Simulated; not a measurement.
## Run report: C₂H₂AlNa, single-point calculation

- system: C₂H₂AlNa
- method: RKS wB97M-V/def2-TZVPP

The geometry comes from this level: PBE0-D4/def2-TZVP.

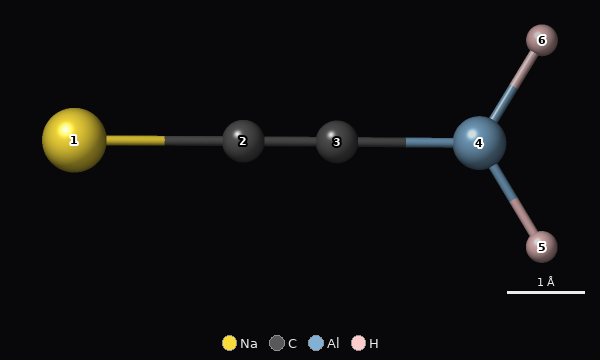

The structure as given in the input (ball-and-stick view, seen on its broad side; atoms are numbered from 1 in the order of the input). Sticks mark near contacts. Bond lengths as drawn: Al–C 1.88 Å, Al–H 1.59 Å, C–C 1.24 Å and C–Na 2.23 Å.

Input file:
```yaml
crystal:
  periodic: [false, false, false]
  atoms:
    - {symbol: Na, position_ang: [-0.889908, -2.807754, 2.031205]}
    - {symbol: C, position_ang: [-0.127400, -0.845991, 1.303841]}
    - {symbol: C, position_ang: [0.295274, 0.241524, 0.898978]}
    - {symbol: Al, position_ang: [0.938153, 1.894583, 0.281159]}
    - {symbol: H, position_ang: [1.107380, 2.182021, -1.274816]}
    - {symbol: H, position_ang: [1.331427, 3.056118, 1.295290]}
basis:
  gaussian: {orbitals: def2-TZVPP}
hamiltonian: {xc: {name: wB97M-V}}
```

Run on 2 threads of Arm Neoverse V1, 23 GiB of memory available, shared host.

Launch command:
```bash
dft run in.yaml --threads 2 --pin off --events-out ev --progress --plain --max-ram 4352MiB
```

Log:
```
Functional definition: wB97M-V
  name "wB97M-V"
  cite "Mardirossian & Head-Gordon, J. Chem. Phys. 144, 214110 (2016) doi:10.1063/1.4952647"
  cite "Becke, J. Chem. Phys. 107, 8554 (1997) doi:10.1063/1.475007"
  cite "Vydrov & Van Voorhis, J. Chem. Phys. 133, 244103 (2010) doi:10.1063/1.3521275"
  # Of w^i u^j: cxij and so on, Table III.
  parameter omega = 0.3/bohr
  parameter cx = 0.15
  parameter cx01 = 1.007
  parameter cx10 = 0.259
  parameter css00 = 0.443
  parameter css04 = -1.437
  parameter css10 = -4.535
  parameter css20 = -3.390
  parameter css43 = 4.278
  parameter cos00 = 1.000
  parameter cos10 = 1.358
  parameter cos20 = 2.924
  parameter cos21 = -8.812
  parameter cos60 = -1.390
  parameter cos61 = 9.142
  parameter b = 6.0
  parameter c = 0.01
  gx(w, u) = 1 - cx + cx01*u + cx10*w
  gss(w, u) = css00 + css04*u^4 + css10*w + css20*w^2 + css43*w^4*u^3
  gos(w, u) = cos00 + cos10*w + (cos20 + cos21*u)*w^2 + (cos60 + cos61*u)*w^6
  exchange = spin_sum(e_x_unif_sr(omega)*gx(b97_w, b97_u_x)) + cx*exact_x_sr(omega) + exact_x_lr(omega)
  correlation = spin_sum(e_c_pw_mod_same_spin*gss(b97_w, b97_u_same))
      + integral(e_c_pw_mod_opposite_spin*gos(b97_w_opposite, b97_u_opposite)) + vv10(b, c)
1027 factors; their error is unknown
308 factors; integrals over basis functions are off by at most 2.5e-5 eV
mean field evaluation 1: about -13111.3961 eV, gradient 4.6e1 eV
mean field evaluation 2: about -13111.6717 eV, gradient 4.3e1 eV
mean field evaluation 4: about -13116.9461 eV, gradient 4.2e0 eV
mean field evaluation 8: about -13116.9893 eV, gradient 6.2e-2 eV
mean field evaluation 16: about -13117.0088 eV, gradient 6.9e-5 eV
mean field -13117.00879481 eV, -482.0411821814 hartree, gradient 6.9e-5 eV, S^2 0.000000; 0 other end points of the search recorded, 0 dependent functions left out
reference -13117.00887639 eV, -482.0411851795 hartree; 19, 19 occupied and 145, 145 virtual orbitals, 1027 factors
Total energy: -13117.00887639 eV, -482.0411851795 hartree
```

Summary:

| quantity | value |
| --- | --- |
| outcome | converged |
| total energy | −13117.0089 eV |
| SCF solution under orbital rotations | stable |
| wall time | 9.5 s (CPU time 18 s) |
| peak memory | 0.46 GiB |
